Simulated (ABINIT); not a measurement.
**Li3OBr (Pm-3m): G0W0 with and without spin-orbit coupling**

Aim: spinor G0W0 for Li3OBr (Pm-3m) beside the scalar-relativistic result.

Method: PBEsol and many-body steps on it, plane waves, in ABINIT 10.8.3.

## 1. The starting structure

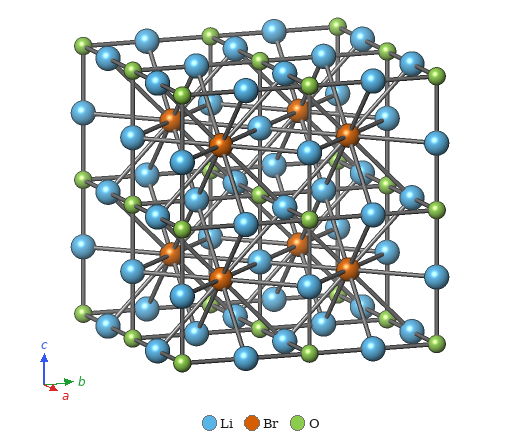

Start, viewed slightly off an axis; lithium blue, bromine orange, oxygen green. 2×2×2 cells are drawn. Some periodic images of atoms are drawn too.

The cell and positions are those that the Materials Project relaxed with its own functionals (PBE, PBE+U or r2SCAN), kept fixed.

## 2. Empty states on the mesh, 2×2×2 mesh, 45 bands

This step: ABINIT 10.8.3; DFT, PBEsol, plane waves, norm-conserving pseudopotentials.

The sums over transitions need many empty states on a uniform mesh; this step solves for them.

The input, run.abi:

```
acell 3*1.0 Angstrom
rprim 
  3.948643000000 0.000000000000 0.000000000000
  0.000000000000 3.948643000000 0.000000000000
  0.000000000000 0.000000000000 3.948643000000
ntypat 3
znucl 3 35 8
natom 5
typat 1 1 1 2 3
xred 
  0.500000000000 0.000000000000 0.000000000000
  0.000000000000 0.000000000000 0.500000000000
  0.000000000000 0.500000000000 0.000000000000
  0.500000000000 0.500000000000 0.500000000000
  0.000000000000 0.000000000000 0.000000000000
pp_dirpath "pseudos"
pseudos "Li.upf, Br.upf, O.upf"
ecut 36
ngkpt 2 2 2
nshiftk 1
shiftk 0 0 0
kptopt 1
chksymbreak 0
iscf -2
irdden 1
istwfk *1
nband 45
nbdbuf 4
tolwfr 1e-09
nstep 60
prtvol 0
indata_prefix "in"
outdata_prefix "out"
tmpdata_prefix "tmp"
```

On the command line:

```console
$ OMP_NUM_THREADS=1 mpirun -n 4 abinit run.abi > log
```

Numbers of over 12 decimals in the logs are rounded to 6 here.

Log:

```text
.Version 10.8.3 of ABINIT. v10.8.2 released Aug 2026.

 Symmetries : space group Pm -3 m (#221); Bravais cP (primitive cubic)
[... echo of the input left out ...]
== DATASET  1 ==================================================================
-   mpi_nproc: 4, omp_nthreads: 1 (-1 if OMP is not activated)

--- !DatasetInfo
iteration_state: {dtset: 1, }
dimensions: {natom: 5, nkpt: 4, mband: 45, nsppol: 1, nspinor: 1, nspden: 1, mpw: 4337, }
cutoff_energies: {ecut:  36.0, pawecutdg:  -1.0, }
[...]
0.81547    0.83494    0.83494    0.83494    0.84292    0.84292    0.84292    0.87873
   0.92117    1.09736    1.09736    1.18962    1.18962    1.18962    1.36017    1.36017
   1.38695    1.38695    1.38695    1.39923    1.39923
 prteigrs : prtvol=0 or 1, do not print more k-points.

== END DATASET(S) ==============================================================
================================================================================

 -outvars: echo values of variables after computation  --------
            nband          45
             nkpt           4
          spgroup         221
 [... the other variables as echoed above ...]

 Calculation completed.
```

It took 6.9 s on 4 MPI ranks of AMD EPYC 9R14 (Zen 4), shared host; peak memory 0.32 GiB; 26 s of CPU time.

This step gave:

```
gap                                                           : 4.314 eV
k of the valence top                                          : 0.5, 0.5, 0
k of the conduction bottom                                    : 0.5, 0.5, 0
least direct gap                                              : 4.314 eV
k points computed                                             : 4
lowest point of the top converged band, above the valence top : 30.49 eV
```

On this mesh the gap is 4.314 eV.

The density comes from a self-consistent run that is not shown.

## 3. Screening, 2×2×2 mesh, 41 bands, screening to 98 eV

The RPA dielectric matrix is built and inverted for each q.

This step: RPA screening on PBEsol, plane waves, norm-conserving pseudopotentials.

Changes to run.abi since step 2:

```diff
@@ -23,10 +23,11 @@
 chksymbreak 0
-iscf -2
-irdden 1
 istwfk *1
-nband 45
-nbdbuf 4
-tolwfr 1e-09
-nstep 60
-prtvol 0
+occopt 1
+irdwfk 1
+optdriver 3
+nband 41
+ecuteps 3.6
+inclvkb 0
+awtr 1
+symchi 1
 indata_prefix "in"
```

Log:

```text
.Version 10.8.3 of ABINIT. v10.8.2 released Aug 2026.

 Symmetries : space group Pm -3 m (#221); Bravais cP (primitive cubic)
[... echo of the input left out ...]
== DATASET  1 ==================================================================
-   mpi_nproc: 4, omp_nthreads: 1 (-1 if OMP is not activated)

--- !DatasetInfo
iteration_state: {dtset: 1, }
dimensions: {natom: 5, nkpt: 4, mband: 41, nsppol: 1, nspinor: 1, nspden: 1, mpw: 4337, }
cutoff_energies: {ecut:  36.0, pawecutdg:  -1.0, }
electrons: {nelect:   2.20000000E+01, charge:   0.00000000E+00, occopt:   1.00000000E+00, tsmear:   1.00000000E-02, }

 SCREENING: Calculation of the susceptibility and dielectric matrices

 Based on a program developped by R.W. Godby, V. Olevano, G. Onida, and L. Reining.
 Incorporated in ABINIT by V. Olevano, G.-M. Rignanese, and M. Torrent.
.Using double precision arithmetic ; gwpc =  8

[... cell and pseudopotentials left out ...]
--------------------------------------------------------------------------------

 ==== K-mesh for the wavefunctions ====
 Number of points in the irreducible wedge :     4
[... list of points left out ...]
 Together with 48 symmetry operations and time-reversal symmetry
 yields     8 points in the full Brillouin Zone.

 ==== Q-mesh for the screening function ====
 Number of points in the irreducible wedge :     4
[... list of points left out ...]
 Together with 48 symmetry operations and time-reversal symmetry
 yields     8 points in the full Brillouin Zone.

 setmesh: FFT mesh size selected  =    27x   27x   27
          total number of points  =        19683

 vcoul_init : cutoff-mode = AUXILIARY_FUNCTION
 q-points for optical limit:   1
     1)      0.000010    0.000020    0.000030

- screening: taking advantage of time-reversal symmetry
- Maximum band index for partially occupied states nbvw = 11
- Remaining bands to be divided among processors   nbcw = 30
- Number of bands treated by each node ~7

 Number of electrons calculated from density =   22.0000; Expected =   22.0000
 average of density, n =  0.052952
 r_s =    1.6520
 omega_plasma =   22.1971 [eV]

 calculating chi0 at frequencies [eV] :
  1    0.000000E+00    0.000000E+00
  2    0.000000E+00    2.219713E+01

--------------------------------------------------------------------------------
  q-point number  1        q = ( 0.000000, 0.000000, 0.000000) [r.l.u.]
--------------------------------------------------------------------------------
[... chi0 elements left out ...]
 For q-point:  0.000010 0.000020 0.000030
  dielectric constant =   4.6898
  dielectric constant without local fields =   5.2333

  Average fulfillment of the sum rule on Im[epsilon] for q-point    1 :     40.75  [%]
[... wings left out ...]
  q-point number  2        q = ( 0.500000, 0.000000, 0.000000) [r.l.u.]
--------------------------------------------------------------------------------
[... chi0 elements left out ...]
  Average fulfillment of the sum rule on Im[epsilon] for q-point    2 :     53.00  [%]

 [... 2 further q-points ...]
```

Wall time 3 s (4 MPI ranks); peak memory 0.12 GiB.

This step gave:

```yaml
eps_infinity_with_local_fields_on_this_mesh_along_the_program_s_q_direction: 4.690
the_same_without_local_fields: 5.233
plasma_frequency: 22.20 eV
plane_waves_in_the_screening_matrix: 147
```

Local fields lower ε∞ by 10 %. On a Γ-centred mesh this coarse the value itself is usually too large, while a short band sum pulls it down.

## 4. Scalar-relativistic

The self-energy is evaluated for the states that the input lists, and the levels follow from it, in one-shot runs by the linearised quasiparticle equation.

This step: G0W0 on PBEsol, plane waves, norm-conserving pseudopotentials.

Changes to run.abi since step 3:

```diff
@@ -26,8 +26,17 @@
 irdwfk 1
-optdriver 3
+optdriver 4
 nband 41
+gwcalctyp 0
+ecutsigx 36
+symsigma 1
+nkptgw 2
+kptgw 
+  0.5000000000 0.5000000000 0.0000000000
+  0.0000000000 0.0000000000 0.0000000000
+bdgw 
+  10 13
+  9 14
 ecuteps 3.6
-inclvkb 0
-awtr 1
-symchi 1
+irdscr 1
+ppmodel 1
 indata_prefix "in"
```

Log:

```text
.Version 10.8.3 of ABINIT. v10.8.2 released Aug 2026.

 Symmetries : space group Pm -3 m (#221); Bravais cP (primitive cubic)
[... echo of the input left out ...]
== DATASET  1 ==================================================================
-   mpi_nproc: 4, omp_nthreads: 1 (-1 if OMP is not activated)

--- !DatasetInfo
iteration_state: {dtset: 1, }
dimensions: {natom: 5, nkpt: 4, mband: 41, nsppol: 1, nspinor: 1, nspden: 1, mpw: 4337, }
cutoff_energies: {ecut:  36.0, pawecutdg:  -1.0, }
electrons: {nelect:   2.20000000E+01, charge:   0.00000000E+00, occopt:   1.00000000E+00, tsmear:   1.00000000E-02, }

 SIGMA: Calculation of the GW corrections

 Based on a program developped by R.W. Godby, V. Olevano, G. Onida, and L. Reining.
 Incorporated in ABINIT by V. Olevano, G.-M. Rignanese, and M. Torrent.
.Using double precision arithmetic ; gwpc =  8

[... cell and pseudopotentials left out ...]
--------------------------------------------------------------------------------

 ==== K-mesh for the wavefunctions ====
 Number of points in the irreducible wedge :     4
[... list of points left out ...]
 Together with 48 symmetry operations and time-reversal symmetry
 yields     8 points in the full Brillouin Zone.

 ==== Q-mesh for screening function ====
 Number of points in the irreducible wedge :     4
[... list of points left out ...]
 Together with 48 symmetry operations and time-reversal symmetry
 yields     8 points in the full Brillouin Zone.

 vcoul_init : cutoff-mode = AUXILIARY_FUNCTION
 q-points for optical limit:   1
     1)      0.000010    0.000020    0.000030
 setmesh: FFT mesh size selected  =    45x   45x   45
          total number of points  =        91125

 Number of electrons calculated from density =   22.0000; Expected =   22.0000
 average of density, n =  0.052952
 r_s =    1.6520
 omega_plasma =   22.1971 [eV]

 === KS Band Gaps ===
  >>>> For spin  1
   Minimum direct gap =   4.3144 [eV], located at k-point      :   0.5000  0.5000  0.0000
   Fundamental gap    =   4.3144 [eV], Top of valence bands at :   0.5000  0.5000  0.0000
                                       Bottom of conduction at :   0.5000  0.5000  0.0000
 SIGMA fundamental parameters:
 PLASMON POLE MODEL  1
 number of plane-waves for SigmaX                 4337
 number of plane-waves for SigmaC and W            147
 number of plane-waves for wavefunctions          4337
 number of bands                                    41
 number of independent spin polarizations            1
 number of spinorial components                      1
 number of k-points in IBZ                           4
 number of q-points in IBZ                           4
 number of symmetry operations                      48
 number of k-points in BZ                            8
 number of q-points in BZ                            8
 number of frequencies for dSigma/dE                 9
 frequency step for dSigma/dE [eV]                0.25
 number of omega for Sigma on real axis              0
 max omega for Sigma on real axis  [eV]           0.00
 zcut for avoiding poles [eV]                     0.10

 EPSILON^-1 parameters (SCR file):
 dimension of the eps^-1 matrix on file            147
 dimension of the eps^-1 matrix used               147
 number of plane-waves for wavefunctions          4337
 number of bands                                    41
 number of q-points in IBZ                           4
 number of frequencies                               2
 number of real frequencies                          1
 number of imag frequencies                          1

 matrix elements of self-energy operator (all in [eV])

 Perturbative Calculation

--- !SelfEnergy_ee
iteration_state: {dtset: 1, }
kpoint     : [   0.500,    0.500,    0.000, ]
spin       : 1
KS_gap     :    4.314
QP_gap     :    5.860
Delta_QP_KS:    1.545
data: !SigmaeeData |
     Band     E0 <VxcDFT>   SigX SigC(E0)      Z dSigC/dE  Sig(E)    E-E0       E
       10   2.069 -17.937 -22.866   4.484   0.773  -0.294 -18.281  -0.343   1.726
       11   2.069 -17.937 -22.866   4.484   0.773  -0.294 -18.281  -0.343   1.726
       12   6.384  -8.321  -3.567  -3.323   0.839  -0.191  -7.119   1.202   7.586
       13   8.003  -9.861  -5.063  -3.226   0.835  -0.198  -8.549   1.312   9.314

--- !SelfEnergy_ee
iteration_state: {dtset: 1, }
kpoint     : [   0.000,    0.000,    0.000, ]
spin       : 1
KS_gap     :    4.885
QP_gap     :    6.513
Delta_QP_KS:    1.628
data: !SigmaeeData |
     Band     E0 <VxcDFT>   SigX SigC(E0)      Z dSigC/dE  Sig(E)    E-E0       E
        9   1.658 -16.895 -21.658   4.248   0.778  -0.285 -17.295  -0.400   1.257
       10   1.658 -16.895 -21.658   4.248   0.778  -0.285 -17.295  -0.400   1.257
       11   1.658 -16.895 -21.658   4.248   0.778  -0.285 -17.295  -0.400   1.257
       12   6.543 -10.001  -5.160  -3.366   0.833  -0.201  -8.773   1.228   7.771
       13   8.158  -8.488  -3.732  -3.324   0.836  -0.196  -7.290   1.198   9.356
       14   8.158  -8.488  -3.732  -3.324   0.836  -0.196  -7.290   1.198   9.356

== END DATASET(S) ==============================================================
================================================================================

 -outvars: echo values of variables after computation  --------
           etotal      0.0000000000E+00
            nband          41
             nkpt           4
          spgroup         221
 [... the other variables as echoed above ...]

 Calculation completed.
```

Elapsed: 3.6 s, on 4 MPI ranks; peak memory 0.58 GiB; 13 s of CPU time.

Numbers from this step:

* G0W0 gap on the points computed: 5.86 eV
* starting gap on the mesh: 4.314 eV
* k of the valence top: 0.5, 0.5, 0
* k of the conduction bottom: 0.5, 0.5, 0
* Z at the valence top: 0.773
* Z at the conduction bottom: 0.839
* least direct G0W0 gap on the computed points: 5.86 eV

The gap on the mesh goes from 4.31 eV to 5.86 eV, a correction of +1.55 eV.

## 5. Empty states on the mesh, 2×2×2 mesh, 90 bands

This step: DFT, PBEsol with spin-orbit coupling, plane waves, norm-conserving pseudopotentials.

Changes to run.abi since step 4:

```diff
@@ -18,2 +18,3 @@
 ecut 36
+nspinor 2
 ngkpt 2 2 2
@@ -23,20 +24,10 @@
 chksymbreak 0
+iscf -2
+irdden 1
 istwfk *1
-occopt 1
-irdwfk 1
-optdriver 4
-nband 41
-gwcalctyp 0
-ecutsigx 36
-symsigma 1
-nkptgw 2
-kptgw 
-  0.5000000000 0.5000000000 0.0000000000
-  0.0000000000 0.0000000000 0.0000000000
-bdgw 
-  10 13
-  9 14
-ecuteps 3.6
-irdscr 1
-ppmodel 1
+nband 90
+nbdbuf 8
+tolwfr 1e-09
+nstep 60
+prtvol 0
 indata_prefix "in"
```

Log:

```text
.Version 10.8.3 of ABINIT. v10.8.2 released Aug 2026.

 Symmetries : space group Pm -3 m (#221); Bravais cP (primitive cubic)
[... echo of the input left out ...]
== DATASET  1 ==================================================================
-   mpi_nproc: 4, omp_nthreads: 1 (-1 if OMP is not activated)

--- !DatasetInfo
iteration_state: {dtset: 1, }
dimensions: {natom: 5, nkpt: 4, mband: 90, nsppol: 1, nspinor: 2, nspden: 1, mpw: 4337, }
cutoff_energies: {ecut:  36.0, pawecutdg:  -1.0, }
[...]
1.19167    1.19167    1.19167    1.19167    1.36019    1.36019    1.36019    1.36019
   1.38052    1.38052    1.39029    1.39029    1.39029    1.39029    1.39923    1.39923
   1.39924    1.39925
 prteigrs : prtvol=0 or 1, do not print more k-points.

== END DATASET(S) ==============================================================
================================================================================

 -outvars: echo values of variables after computation  --------
            nband          90
             nkpt           4
          spgroup         221
 [... the other variables as echoed above ...]

 Calculation completed.
```

Elapsed: 42 s, on 4 MPI ranks; peak memory 0.4 GiB; 2.8 min of CPU time.

This step gave:

- gap: 4.290 eV
- k of the valence top: 0.5, 0.5, 0
- k of the conduction bottom: 0.5, 0.5, 0
- least direct gap: 4.290 eV
- k points computed: 4
- lowest point of the top converged band, above the valence top: 30.48 eV

On this mesh the gap is 4.290 eV.

The density comes from a self-consistent run that is not shown, made with spin-orbit coupling and fully relativistic files.

## 6. Screening, 2×2×2 mesh, 82 bands, screening to 98 eV

This step: RPA screening on PBEsol with spin-orbit coupling, plane waves, norm-conserving pseudopotentials.

Changes to run.abi since step 5:

```diff
@@ -24,10 +24,11 @@
 chksymbreak 0
-iscf -2
-irdden 1
 istwfk *1
-nband 90
-nbdbuf 8
-tolwfr 1e-09
-nstep 60
-prtvol 0
+occopt 1
+irdwfk 1
+optdriver 3
+nband 82
+ecuteps 3.6
+inclvkb 0
+awtr 1
+symchi 1
 indata_prefix "in"
```

Log:

```text
.Version 10.8.3 of ABINIT. v10.8.2 released Aug 2026.

 Symmetries : space group Pm -3 m (#221); Bravais cP (primitive cubic)
[... echo of the input left out ...]
== DATASET  1 ==================================================================
-   mpi_nproc: 4, omp_nthreads: 1 (-1 if OMP is not activated)

--- !DatasetInfo
iteration_state: {dtset: 1, }
dimensions: {natom: 5, nkpt: 4, mband: 82, nsppol: 1, nspinor: 2, nspden: 1, mpw: 4337, }
cutoff_energies: {ecut:  36.0, pawecutdg:  -1.0, }
electrons: {nelect:   2.20000000E+01, charge:   0.00000000E+00, occopt:   1.00000000E+00, tsmear:   1.00000000E-02, }

 SCREENING: Calculation of the susceptibility and dielectric matrices

 Based on a program developped by R.W. Godby, V. Olevano, G. Onida, and L. Reining.
 Incorporated in ABINIT by V. Olevano, G.-M. Rignanese, and M. Torrent.
.Using double precision arithmetic ; gwpc =  8

[... cell and pseudopotentials left out ...]
--------------------------------------------------------------------------------

 ==== K-mesh for the wavefunctions ====
 Number of points in the irreducible wedge :     4
[... list of points left out ...]
 Together with 48 symmetry operations and time-reversal symmetry
 yields     8 points in the full Brillouin Zone.

 ==== Q-mesh for the screening function ====
 Number of points in the irreducible wedge :     4
[... list of points left out ...]
 Together with 48 symmetry operations and time-reversal symmetry
 yields     8 points in the full Brillouin Zone.

 setmesh: FFT mesh size selected  =    27x   27x   27
          total number of points  =        19683

 vcoul_init : cutoff-mode = AUXILIARY_FUNCTION
 q-points for optical limit:   1
     1)      0.000010    0.000020    0.000030

- screening: taking advantage of time-reversal symmetry
- Maximum band index for partially occupied states nbvw = 22
- Remaining bands to be divided among processors   nbcw = 60
- Number of bands treated by each node ~15

 Number of electrons calculated from density =   22.0000; Expected =   22.0000
 average of density, n =  0.052952
 r_s =    1.6520
 omega_plasma =   22.1971 [eV]

 calculating chi0 at frequencies [eV] :
  1    0.000000E+00    0.000000E+00
  2    0.000000E+00    2.219713E+01

--------------------------------------------------------------------------------
  q-point number  1        q = ( 0.000000, 0.000000, 0.000000) [r.l.u.]
--------------------------------------------------------------------------------
[... chi0 elements left out ...]
 For q-point:  0.000010 0.000020 0.000030
  dielectric constant =   4.6976
  dielectric constant without local fields =   5.2421

  Average fulfillment of the sum rule on Im[epsilon] for q-point    1 :     40.75  [%]
[... wings left out ...]
  q-point number  2        q = ( 0.500000, 0.000000, 0.000000) [r.l.u.]
--------------------------------------------------------------------------------
[... chi0 elements left out ...]
  Average fulfillment of the sum rule on Im[epsilon] for q-point    2 :     52.91  [%]

 [... 2 further q-points ...]
```

Elapsed: 6.5 s, on 4 MPI ranks; peak memory 0.78 GiB; 25 s of CPU time.

This step gave:

```yaml
eps_infinity_with_local_fields_on_this_mesh_along_the_program_s_q_direction: 4.698
the_same_without_local_fields: 5.242
plasma_frequency: 22.20 eV
plane_waves_in_the_screening_matrix: 147
```

[end of part 1 of 2]

[Paths, hosts, dates, memory and timing lines, banners, echoed tables and standing remarks are left out of the program output.]

[Logs are printed without paths, hosts, clocks, repeated set-up lines and the standing remarks that a program may print on its own settings, such as how far it seeks lower states.]

[Runs of the session that timed out or met a known fault of the program may be left out.]

[Hosts, paths, dates, database ids (printed as entryN), source tags and the programs' standing remarks are cut or masked in the printed files.]

[G0W0 gaps are taken among the corrected bands and points alone; a level outside them can change the order at an edge.]

[Where the unnamed code stands beside ABINIT at settings called matched, ABINIT's density can come from a denser mesh and the files from another edition; pairs whose starting gaps differed by over 0.03 eV were left out, so agreement reads better than it is.]
